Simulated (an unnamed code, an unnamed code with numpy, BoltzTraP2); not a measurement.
## ZnS (Wurtzite-2H): Seebeck coefficient, 600 K against p-type doping, fitted and tested on a withheld row

The database entry behind the starting cell differs from later determinations by our own check (about 0.4 % short), so it need not match the best structure at ambient conditions.

System: ZnS (Wurtzite-2H), 2 Zn and 2 S in the cell, space group P6_3mc. Cell as run: a = 3.738, b = 3.738, c = 6.143 Å, angles 90.0, 90.0, 120.0°, 4 atoms. From the study “Band extrema and thermoelectric coefficients of ZnS (Wurtzite-2H)”.

Method: DFT LDA, scalar-relativistic, plane waves, PAW (unnamed code). Settings shared by all rows: cutoff 420 eV. Semilocal functionals usually give gaps that are too small, and light masses that are too light along with them.

Boltzmann transport in rigid bands with a constant relaxation time, without phonon drag. Mean of the diagonal.

The table, with one value held back:

```tsv
p-type doping (cm⁻³)	Seebeck coefficient, 600 K (μV/K)
1.000e17	858.5
1.000e18	660.2
3.000e18	?
1.000e19	462.4
3.000e19	369.1
1.000e20	270.0
3.000e20	187.4
1.000e21	112.4
```

**Question.** Choose a law, fit it, and give the withheld Seebeck coefficient, 600 K (p-type doping = 3.000e18 cm⁻³).

**Law.** For a non-degenerate semiconductor the Seebeck coefficient moves by (k/e) ln 10 = 198 μV/K for each decade of carriers, a straight line in log10 n. Only rows with |S| over 200 μV/K (a picked bound, near the onset of degeneracy) and past any maximum of |S| are used. In symbols, S = c0 + c1 log10 n, with Seebeck coefficient, 600 K in μV/K.

**Fit.** Least squares on 5 rows: the means are 18.6954 for log10 n and 524.04 for the value; the sums about the means are Sxx = 5.76362 and Sxy = -1133.03. So c1 = Sxy/Sxx = -196.582 and c0 = 524.04 − c1 × 18.6954 = 4199.22.

```tsv
p-type doping (cm⁻³)	log10 n	computed	fit	computed − fit
1.000e17	17	858.5	857.33	1.17
1.000e18	18	660.2	660.74	-0.54
1.000e19	19	462.4	464.16	-1.76
3.000e19	19.477	369.1	370.39	-1.29
1.000e20	20	270.0	267.58	2.42
```

The slope is -197 μV/K a decade, 99 % of the non-degenerate 198.

**Prediction.** At p-type doping = 3.000e18 cm⁻³, log10 n = 18.477, so the law predicts 566.97 μV/K. The computed value is 565.6 μV/K, 1.37 below the prediction (0.2 % of it). The row lies between fitted rows, so this is an interpolation. The miss is about equal to the rms residual of the fit, 1.57.

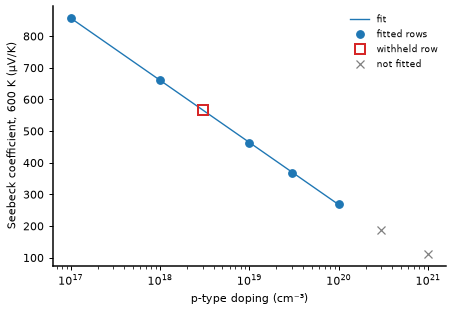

The rows, the fitted law and the withheld row.

Measured cost of this study's runs, whether or not they are used above (unnamed code, LDA, ZnS, 4 atoms, cutoff 420 eV), all on 2 threads of Intel Xeon at 2.60GHz (Ice Lake), shared host:

| run | k-mesh | dense mesh | runs | wall time |
| --- | --- | --- | --- | --- |
| SCF | 6×6×4 | – | 1 | 2.6 s |
| cell relaxation | 9×9×6 | – | 2 | 6.5 to 19 s each |
| SCF | 9×9×6 | – | 1 | 2.8 s |
| SCF, dense-mesh levels and bands, from a saved state | 9×9×6 | 18×18×10 | 1 | 14 s |
| SCF and states at listed k-points, from a saved state | 9×9×6 | – | 3 | 3.8 to 10 s each |

[Launcher and loader lines and one remark on files are left out of these logs.]

[Logs are printed without paths, hosts, clocks, repeated set-up lines and the standing remarks that a program may print on its own settings, such as how far it seeks lower states.]

[Hosts, paths, dates, database ids (printed as entryN), source tags and the programs' standing remarks are cut or masked in the printed files.]
